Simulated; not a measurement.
# Electron bands of BAs

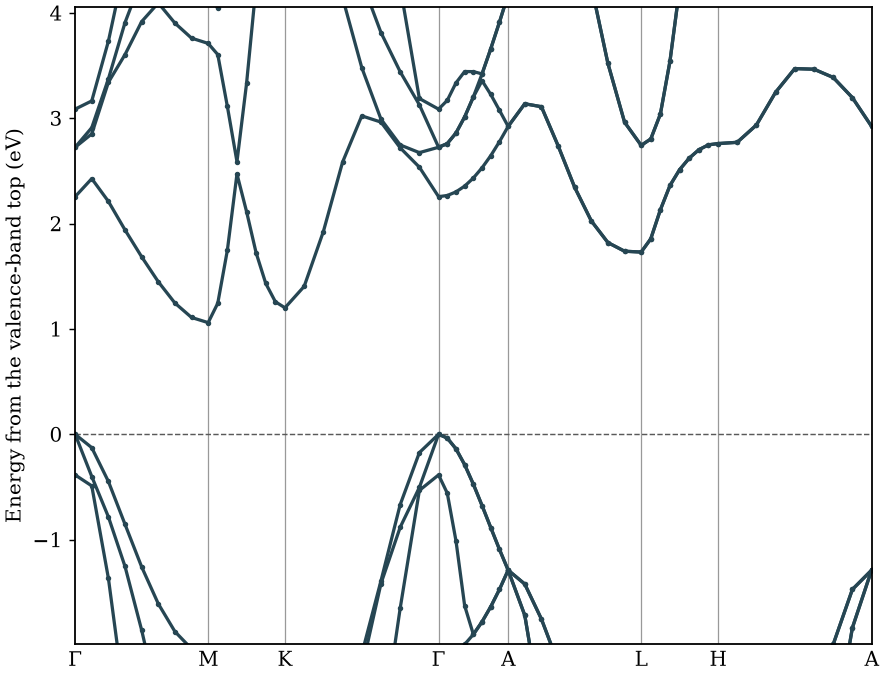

BAs (space group P6₃mc, No. 186), with a = 3.341 Å and c = 5.531 Å. These bands were calculated with the LDA functional (a plane-wave cutoff of 420 eV and 9 × 9 × 4 k-points). Dots are the computed points. Zero is the top of the valence band.

On the lines shown, the highest filled state is at Γ, the lowest empty one at M. The gap between them is 1.06 eV and indirect; the smallest vertical gap is 2.26 eV, at Γ. LDA as a rule gives too small a gap, so the measured one is probably larger. Spin–orbit coupling isn't included. This is not the usual form of BAs, which has the space group F4̄3m.

| point | highest filled (eV) | lowest empty (eV) | difference (eV) |
| --- | --- | --- | --- |
| Γ | 0.00 | 2.26 | 2.26 |
| M | −2.09 | 1.06 | 3.15 |
| K | −4.67 | 1.20 | 5.87 |
| A | −1.29 | 2.92 | 4.21 |
| L | −3.37 | 1.73 | 5.10 |
| H | −2.87 | 2.76 | 5.63 |

Some of these levels lie outside the frame of the plot.

What the underlying runs cost (LDA, BAs, 4 atoms, k-mesh 9×9×4, cutoff 420 eV), all on 4 threads of Arm Neoverse V2, shared host:

| run | dense mesh | wall time |
| --- | --- | --- |
| relaxation of atoms | – | 2.9 s |
| SCF, dense-mesh levels and bands, from a saved state | 24×24×10 | 8.9 s |
